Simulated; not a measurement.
**C$_{4}$H$_{6}$ClF: molecular dynamics (part 1 of 3)**

- system: C$_{4}$H$_{6}$ClF, SMILES CC(Cl)=CCF
- method: RKS r2SCAN/def2-SVP

The geometry comes from this level: PBE0-D4/def2-TZVP. Figures and captions count atoms from 1; the log counts them from 0 in places.

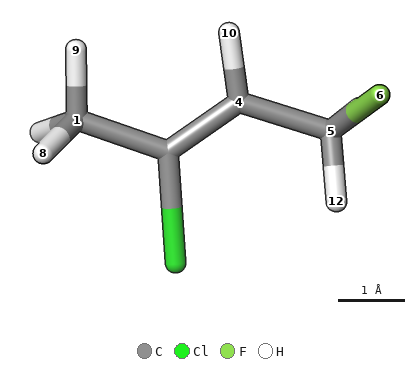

Figure 1. The input geometry (stick view, seen at a tilt; atoms are numbered from 1 in the order of the input). Bond lengths as drawn: C–C 1.33 to 1.49 Å, C–Cl 1.74 Å, C–F 1.39 Å and C–H 1.09 to 1.10 Å.

**Key numbers**

| quantity | value |
| --- | --- |
| outcome | finished |
| mean temperature over the second half | 527 K |
| trajectory | 50 steps, 25 fs |
| ensemble | nvt_langevin |
| temperature in the input | 1000 K |
| time step | 0.5 fs |
| potential energy (last step) | −19470.2978 eV |
| SCF solution under orbital rotations (last step) | stable |
| largest force (length of the vector) (last step) | 4.091 eV/Å |
| dipole moment (last step) | 2.49 D |
| hardware | 4 threads of Intel Xeon @ 2.50GHz, 15 GiB of memory available, shared host |
| wall time | 2.6 min (CPU time 9.7 min) |
| peak memory | 0.21 GiB |

**Remarks**

So short a trajectory is not equilibrated. The logged temperature at the start can lie below the typed one, since it is counted over all degrees of freedom. The temperature stays far from the 1000 K of the thermostat over the second half: the run isn't equilibrated.

**The input**
```yaml
crystal:
  periodic: [false, false, false]
  atoms:
    - {symbol: C, position_ang: [-1.897512, 0.106560, -0.473301]}
    - {symbol: C, position_ang: [-0.608190, -0.091270, 0.238620]}
    - {symbol: Cl, position_ang: [-0.801670, -0.594424, 1.892226]}
    - {symbol: C, position_ang: [0.597350, 0.073379, -0.290845]}
    - {symbol: C, position_ang: [1.904814, -0.124664, 0.380235]}
    - {symbol: F, position_ang: [2.733168, 0.954806, 0.109349]}
    - {symbol: H, position_ang: [-2.472944, -0.822246, -0.499068]}
    - {symbol: H, position_ang: [-2.507373, 0.852731, 0.042213]}
    - {symbol: H, position_ang: [-1.717852, 0.440042, -1.496023]}
    - {symbol: H, position_ang: [0.641422, 0.380358, -1.332063]}
    - {symbol: H, position_ang: [2.410237, -1.019787, 0.000159]}
    - {symbol: H, position_ang: [1.795449, -0.210584, 1.462598]}
basis:
  gaussian: {orbitals: def2-SVP}
hamiltonian: {xc: {name: r2SCAN}}
md: {timestep: 0.5 fs, n_steps: 50, ensemble: nvt_langevin, temperature: 1000, initial_velocities: maxwell_boltzmann, friction: 0.01, seed: 341}
```

Command:
```bash
dft run in.yaml --threads 4 --pin off --events-out ev --progress --plain --max-ram 10444MiB
```

**Log**
```
Functional definition: r2SCAN
  name "r2SCAN"
  cite "Furness, Kaplan, Ning, Perdew & Sun, J. Phys. Chem. Lett. 11, 8208 (2020) doi:10.1021/acs.jpclett.0c02405"
  cite "Furness, Kaplan, Ning, Perdew & Sun, J. Phys. Chem. Lett. 11, 9248 (2020) doi:10.1021/acs.jpclett.0c03077"
  parent r2scan
  parameter k0 = 0.174
  parameter k1 = 0.065
  parameter a1 = 4.9479
  exchange = r2scan_x(k0 = k0, k1 = k1, a1 = a1)
  correlation = r2scan_c
1323 factors; their error is unknown
mean field evaluation 1: about -19462.4403 eV, gradient 5.8e1 eV
mean field evaluation 2: about -19454.8861 eV, gradient 7.7e1 eV
mean field evaluation 4: about -19470.9529 eV, gradient 8.0e0 eV
mean field evaluation 8: about -19471.1168 eV, gradient 1.9e-1 eV
mean field evaluation 16: about -19471.0440 eV, gradient 4.8e-4 eV
mean field -19471.04398341 eV, -715.5476684427 hartree, gradient 7.8e-6 eV, S^2 0.000000; 0 other end points of the search recorded, 0 dependent functions left out
the calculation of the forces begins
reference -19471.04399221 eV, -715.5476687659 hartree; 28, 28 occupied and 90, 90 virtual orbitals, 1323 factors
md step     0: t =     0.00 fs  T =   916.7 K  F+E_penalty+E_count = -19471.04398341 eV  E_kin = 1.421860 eV  (30 SCF iters)
these checks for a lower state are left out or cut short: starts, cluster_reference, orbital_swaps, neighbouring_geometries, increment
1323 factors; their error is unknown
mean field -19471.00681151 eV, -715.5463024005 hartree, gradient 1.8e-5 eV, S^2 0.000000; 0 other end points of the search recorded, 0 dependent functions left out
the calculation of the forces begins
reference -19471.00682031 eV, -715.5463027241 hartree; 28, 28 occupied and 90, 90 virtual orbitals, 1323 factors
md step     1: t =     0.50 fs  T =   867.7 K  F+E_penalty+E_count = -19471.00681151 eV  E_kin = 1.345913 eV  (33 SCF iters)
[... from here on the SCF iterations and repeated set-up lines of each step are left out, up to the last step ...]
md step     2: t =     1.00 fs  T =   811.6 K  F+E_penalty+E_count = -19470.91352964 eV  E_kin = 1.258946 eV  (33 SCF iters)
md step     3: t =     1.50 fs  T =   726.1 K  F+E_penalty+E_count = -19470.79524279 eV  E_kin = 1.126248 eV  (32 SCF iters)
md step     4: t =     2.00 fs  T =   658.0 K  F+E_penalty+E_count = -19470.68855325 eV  E_kin = 1.020686 eV  (33 SCF iters)
md step     5: t =     2.50 fs  T =   602.7 K  F+E_penalty+E_count = -19470.61232453 eV  E_kin = 0.934831 eV  (33 SCF iters)
md step     6: t =     3.00 fs  T =   562.0 K  F+E_penalty+E_count = -19470.56814079 eV  E_kin = 0.871801 eV  (33 SCF iters)
md step     7: t =     3.50 fs  T =   530.9 K  F+E_penalty+E_count = -19470.54311337 eV  E_kin = 0.823517 eV  (32 SCF iters)
md step     8: t =     4.00 fs  T =   491.9 K  F+E_penalty+E_count = -19470.52359289 eV  E_kin = 0.763009 eV  (33 SCF iters)
md step     9: t =     4.50 fs  T =   476.0 K  F+E_penalty+E_count = -19470.50686496 eV  E_kin = 0.738321 eV  (33 SCF iters)
md step    10: t =     5.00 fs  T =   485.0 K  F+E_penalty+E_count = -19470.49055866 eV  E_kin = 0.752280 eV  (33 SCF iters)
md step    11: t =     5.50 fs  T =   501.4 K  F+E_penalty+E_count = -19470.47079910 eV  E_kin = 0.777749 eV  (33 SCF iters)
md step    12: t =     6.00 fs  T =   443.8 K  F+E_penalty+E_count = -19470.44047455 eV  E_kin = 0.688340 eV  (33 SCF iters)
md step    13: t =     6.50 fs  T =   404.2 K  F+E_penalty+E_count = -19470.40534159 eV  E_kin = 0.627039 eV  (33 SCF iters)
md step    14: t =     7.00 fs  T =   378.8 K  F+E_penalty+E_count = -19470.37532858 eV  E_kin = 0.587557 eV  (33 SCF iters)
md step    15: t =     7.50 fs  T =   397.8 K  F+E_penalty+E_count = -19470.35583072 eV  E_kin = 0.617033 eV  (33 SCF iters)
md step    16: t =     8.00 fs  T =   391.3 K  F+E_penalty+E_count = -19470.35281451 eV  E_kin = 0.606923 eV  (33 SCF iters)
md step    17: t =     8.50 fs  T =   451.8 K  F+E_penalty+E_count = -19470.38280726 eV  E_kin = 0.700725 eV  (33 SCF iters)
md step    18: t =     9.00 fs  T =   493.2 K  F+E_penalty+E_count = -19470.44846696 eV  E_kin = 0.765037 eV  (31 SCF iters)
md step    19: t =     9.50 fs  T =   618.0 K  F+E_penalty+E_count = -19470.53980929 eV  E_kin = 0.958636 eV  (32 SCF iters)
md step    20: t =    10.00 fs  T =   680.5 K  F+E_penalty+E_count = -19470.63339034 eV  E_kin = 1.055589 eV  (32 SCF iters)
md step    21: t =    10.50 fs  T =   756.2 K  F+E_penalty+E_count = -19470.70148121 eV  E_kin = 1.173013 eV  (31 SCF iters)
md step    22: t =    11.00 fs  T =   805.4 K  F+E_penalty+E_count = -19470.73304290 eV  E_kin = 1.249218 eV  (32 SCF iters)
md step    23: t =    11.50 fs  T =   821.9 K  F+E_penalty+E_count = -19470.72871254 eV  E_kin = 1.274887 eV  (31 SCF iters)
md step    24: t =    12.00 fs  T =   777.8 K  F+E_penalty+E_count = -19470.69553722 eV  E_kin = 1.206425 eV  (32 SCF iters)
md step    25: t =    12.50 fs  T =   762.6 K  F+E_penalty+E_count = -19470.64381070 eV  E_kin = 1.182882 eV  (33 SCF iters)
md step    26: t =    13.00 fs  T =   707.6 K  F+E_penalty+E_count = -19470.57996408 eV  E_kin = 1.097516 eV  (32 SCF iters)
md step    27: t =    13.50 fs  T =   620.3 K  F+E_penalty+E_count = -19470.51685479 eV  E_kin = 0.962160 eV  (33 SCF iters)
md step    28: t =    14.00 fs  T =   542.2 K  F+E_penalty+E_count = -19470.46549314 eV  E_kin = 0.840953 eV  (34 SCF iters)
md step    29: t =    14.50 fs  T =   548.5 K  F+E_penalty+E_count = -19470.42400435 eV  E_kin = 0.850801 eV  (33 SCF iters)
md step    30: t =    15.00 fs  T =   484.1 K  F+E_penalty+E_count = -19470.38444303 eV  E_kin = 0.750866 eV  (33 SCF iters)
md step    31: t =    15.50 fs  T =   462.3 K  F+E_penalty+E_count = -19470.34650571 eV  E_kin = 0.717066 eV  (33 SCF iters)
md step    32: t =    16.00 fs  T =   435.0 K  F+E_penalty+E_count = -19470.31475151 eV  E_kin = 0.674696 eV  (33 SCF iters)
md step    33: t =    16.50 fs  T =   441.1 K  F+E_penalty+E_count = -19470.29525492 eV  E_kin = 0.684134 eV  (32 SCF iters)
md step    34: t =    17.00 fs  T =   424.4 K  F+E_penalty+E_count = -19470.28298052 eV  E_kin = 0.658341 eV  (33 SCF iters)
md step    35: t =    17.50 fs  T =   465.9 K  F+E_penalty+E_count = -19470.27454785 eV  E_kin = 0.722701 eV  (34 SCF iters)
md step    36: t =    18.00 fs  T =   469.1 K  F+E_penalty+E_count = -19470.27371195 eV  E_kin = 0.727555 eV  (33 SCF iters)
md step    37: t =    18.50 fs  T =   510.9 K  F+E_penalty+E_count = -19470.29432998 eV  E_kin = 0.792487 eV  (33 SCF iters)
md step    38: t =    19.00 fs  T =   564.0 K  F+E_penalty+E_count = -19470.34006606 eV  E_kin = 0.874862 eV  (32 SCF iters)
md step    39: t =    19.50 fs  T =   585.7 K  F+E_penalty+E_count = -19470.39961617 eV  E_kin = 0.908539 eV  (33 SCF iters)
md step    40: t =    20.00 fs  T =   620.7 K  F+E_penalty+E_count = -19470.46446078 eV  E_kin = 0.962784 eV  (33 SCF iters)
md step    41: t =    20.50 fs  T =   617.1 K  F+E_penalty+E_count = -19470.52796472 eV  E_kin = 0.957250 eV  (33 SCF iters)
md step    42: t =    21.00 fs  T =   608.3 K  F+E_penalty+E_count = -19470.57468505 eV  E_kin = 0.943524 eV  (35 SCF iters)
md step    43: t =    21.50 fs  T =   589.9 K  F+E_penalty+E_count = -19470.59429116 eV  E_kin = 0.914998 eV  (34 SCF iters)
md step    44: t =    22.00 fs  T =   565.2 K  F+E_penalty+E_count = -19470.58261969 eV  E_kin = 0.876648 eV  (34 SCF iters)
md step    45: t =    22.50 fs  T =   520.5 K  F+E_penalty+E_count = -19470.54004392 eV  E_kin = 0.807327 eV  (35 SCF iters)
md step    46: t =    23.00 fs  T =   503.8 K  F+E_penalty+E_count = -19470.47551081 eV  E_kin = 0.781421 eV  (34 SCF iters)
md step    47: t =    23.50 fs  T =   448.6 K  F+E_penalty+E_count = -19470.41047639 eV  E_kin = 0.695834 eV  (34 SCF iters)
md step    48: t =    24.00 fs  T =   418.6 K  F+E_penalty+E_count = -19470.35513770 eV  E_kin = 0.649308 eV  (34 SCF iters)
md step    49: t =    24.50 fs  T =   397.8 K  F+E_penalty+E_count = -19470.31699430 eV  E_kin = 0.617001 eV  (34 SCF iters)
these checks for a lower state are left out or cut short: starts, cluster_reference, orbital_swaps, neighbouring_geometries, increment
1323 factors; their error is unknown
mean field -19470.29776803 eV, -715.5202455332 hartree, gradient 9.1e-6 eV, S^2 0.000000; 0 other end points of the search recorded, 0 dependent functions left out
the calculation of the forces begins
reference -19470.29777704 eV, -715.5202458644 hartree; 28, 28 occupied and 90, 90 virtual orbitals, 1323 factors
1323 factors; their error is unknown
mean field evaluation 416: about -19470.2978 eV, gradient 2.0e-5 eV
mean field -19470.29776803 eV, -715.5202455332 hartree, gradient 2.0e-5 eV, S^2 0.000000; 1 other end points of the search recorded, 0 dependent functions left out
the calculation of the forces begins
reference -19470.29777704 eV, -715.5202458644 hartree; 28, 28 occupied and 90, 90 virtual orbitals, 1323 factors
md step    50: t =    25.00 fs  T =   389.5 K  F+E_penalty+E_count = -19470.29776803 eV  E_kin = 0.604086 eV  (32 SCF iters)
```

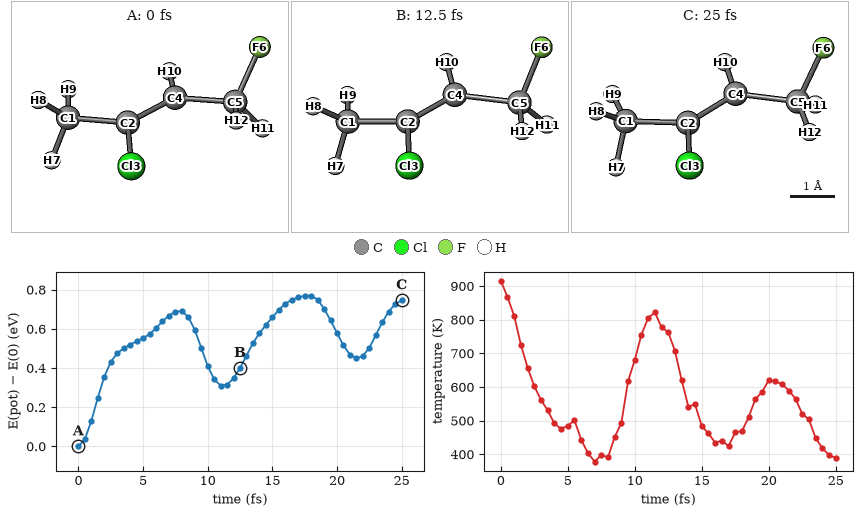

Figure 2. Frames of the molecular dynamics (ball-and-stick, seen at a tilt) above the curves, on which the letters mark them. The trajectory kept here has 51 frames over 25 fs. The temperature starts at 917 K, ranges from 379 to 917 K and averages 527 K over the second half. The potential energy ends 0.746 eV above its first value. After an unweighted best fit of the last frame on the first, the root-mean-square displacement is 0.27 Å, and H11 has moved furthest (0.45 Å).

```
Total energy: -19470.29777704 eV, -715.5202458644 hartree
Atom 0 at    -1.920109    -0.169849    -0.527372 Å, force    -0.187529     0.595475     2.777983 eV/Å
Atom 1 at    -0.566705    -0.171929     0.233931 Å, force     0.026472     0.851031    -1.025287 eV/Å
Atom 2 at    -0.809540    -0.529671     1.956935 Å, force     0.285301    -0.219990    -0.595794 eV/Å
Atom 3 at     0.659518     0.133747    -0.273750 Å, force    -2.133188     0.162890    -1.415031 eV/Å
Atom 4 at     2.015921    -0.124821     0.214840 Å, force     1.071521     1.855656    -3.485012 eV/Å
Atom 5 at     2.775846     1.071810     0.198094 Å, force    -0.281763     0.044435     0.447942 eV/Å
Atom 6 at    -2.312944    -1.169099    -0.307967 Å, force    -0.218601    -0.355582    -0.541663 eV/Å
Atom 7 at    -2.616302     0.458137     0.128536 Å, force     0.633284    -0.347312    -0.945319 eV/Å
Atom 8 at    -2.045506     0.121078    -1.583049 Å, force     0.723739    -0.095507     0.171306 eV/Å
Atom 9 at     0.606656     0.512124    -1.361128 Å, force     0.143069    -0.626876     1.444429 eV/Å
Atom 10 at     2.481456    -0.637289    -0.692078 Å, force    -0.191652    -0.618437     1.553751 eV/Å
Atom 11 at     2.103959    -0.535990     1.174209 Å, force     0.129346    -1.245783     1.612695 eV/Å
Dipole moment:    -0.319974    -0.280159    -0.297223 e Å
```

**Trajectory as extended XYZ (Å, eV, eV/Å), 38 of the 51 frames kept, from step=0 to step=50**
```
12
Properties=species:S:1:pos:R:3:forces:R:3 step=0 time_fs=0.0 energy=-19471.04398 temperature=916.7
C    -1.8975    0.1066   -0.4733    0.0963  -0.0045   0.0439
C    -0.6082   -0.0913    0.2386   -0.5822  -0.0077   0.0135
Cl   -0.8017   -0.5944    1.8922   -0.0763  -0.1380   0.4311
C     0.5974    0.0734   -0.2908    0.6525   0.0033  -0.0668
C     1.9048   -0.1247    0.3802    0.1113   0.3316  -0.1343
F     2.7332    0.9548    0.1093    0.0641   0.0955  -0.0552
H    -2.4729   -0.8222   -0.4991   -0.1833  -0.2579  -0.0012
H    -2.5074    0.8527    0.0422   -0.1925   0.2016   0.1471
H    -1.7179    0.4400   -1.4960    0.0339   0.0904  -0.2801
H     0.6414    0.3804   -1.3321    0.0389   0.1020  -0.3396
H     2.4102   -1.0198    0.0002    0.1240  -0.3281  -0.1022
H     1.7954   -0.2106    1.4626   -0.0866  -0.0880   0.3438
12
Properties=species:S:1:pos:R:3:forces:R:3 step=1 time_fs=0.5 energy=-19471.00681 temperature=867.7
C    -1.8980    0.0961   -0.4707   -0.4641   0.6259   0.8609
C    -0.6119   -0.0917    0.2397   -0.0411  -0.0071  -0.0433
Cl   -0.8025   -0.5919    1.8930   -0.0560  -0.1749   0.4695
C     0.6019    0.0762   -0.2918    0.0740  -0.1157   0.3249
C     1.9081   -0.1284    0.3764    0.1881   0.4567  -0.9553
F     2.7333    0.9554    0.1100    0.1034   0.2017  -0.0341
H    -2.4718   -0.8293   -0.5030   -0.2361  -0.3633   0.0262
H    -2.5288    0.8621    0.0524    0.3170  -0.4333  -0.2661
H    -1.7114    0.4289   -1.4754    0.0860   0.2786  -0.8495
H     0.6389    0.4024   -1.3185    0.0679   0.1526  -0.6592
H     2.4241   -1.0077   -0.0314    0.0251  -0.3457   0.0630
H     1.7872   -0.2038    1.4383   -0.0642  -0.2755   1.0632
12
Properties=species:S:1:pos:R:3:forces:R:3 step=3 time_fs=1.5 energy=-19470.79524 temperature=726.1
C    -1.8998    0.0748   -0.4640   -1.2761   1.5536   1.8714
C    -0.6184   -0.0915    0.2413    0.9008  -0.0475  -0.0928
Cl   -0.8036   -0.5869    1.8941   -0.0144  -0.2408   0.5497
C     0.6110    0.0804   -0.2946   -0.9152  -0.2534   0.7489
C     1.9157   -0.1342    0.3697    0.3744   0.5942  -2.6252
F     2.7340    0.9565    0.1128    0.1958   0.4461   0.0113
H    -2.4730   -0.8440   -0.5107   -0.2944  -0.5307   0.0712
H    -2.5689    0.8752    0.0683    1.0319  -1.2981  -0.7878
H    -1.6993    0.4129   -1.4425    0.1485   0.5485  -1.6676
H     0.6313    0.4445   -1.3009    0.1231   0.1804  -0.9739
H     2.4546   -0.9827   -0.0907   -0.2186  -0.3389   0.4306
H     1.7682   -0.1900    1.3963   -0.0558  -0.6135   2.4642
12
Properties=species:S:1:pos:R:3:forces:R:3 step=4 time_fs=2.0 energy=-19470.68855 temperature=658.0
C    -1.9009    0.0641   -0.4599   -1.4849   1.9116   1.9045
C    -0.6205   -0.0919    0.2421    1.2467  -0.0724  -0.0869
Cl   -0.8039   -0.5847    1.8951    0.0068  -0.2693   0.5866
C     0.6151    0.0821   -0.2955   -1.2986  -0.2430   0.6979
C     1.9197   -0.1366    0.3657    0.4584   0.6454  -3.1461
F     2.7346    0.9572    0.1141    0.2393   0.5728   0.0273
H    -2.4741   -0.8524   -0.5141   -0.3021  -0.5854   0.0928
H    -2.5855    0.8772    0.0714    1.2449  -1.5448  -0.9080
H    -1.6935    0.4059   -1.4346    0.1232   0.5643  -1.7286
H     0.6257    0.4647   -1.2975    0.1488   0.1246  -0.9107
H     2.4712   -0.9692   -0.1178   -0.3429  -0.3550   0.6016
H     1.7589   -0.1827    1.3825   -0.0397  -0.7486   2.8697
```
